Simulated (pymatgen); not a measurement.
# Reading strain from powder lines: LiPb

LiPb (space group R3̄m, No. 166); a = 4.987 Å and c = 6.188 Å. Kinematic patterns for Cu Kα radiation (1.5418 Å), computed for this cell and for copies with all axes scaled by −2.0 % and +1.0 %.

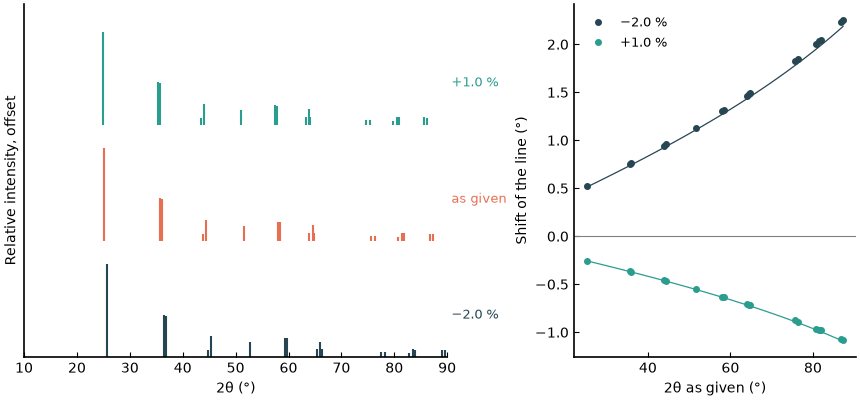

When every axis shrinks by 2.0 %, (101) at 25.14° moves by 0.52° and (312) at 87.28° by 2.25°. Differentiating Bragg's law gives Δ(2θ) = −2 tan θ · Δd/d (the curves on the right), so the same strain shifts lines at high angles most. That's why lattice constants are best taken from them.

Run times and hardware (pymatgen, X-ray powder pattern, LiPb): 3 runs, 1.9 to 2 s each, on 1 thread of Arm Neoverse N1, shared host.
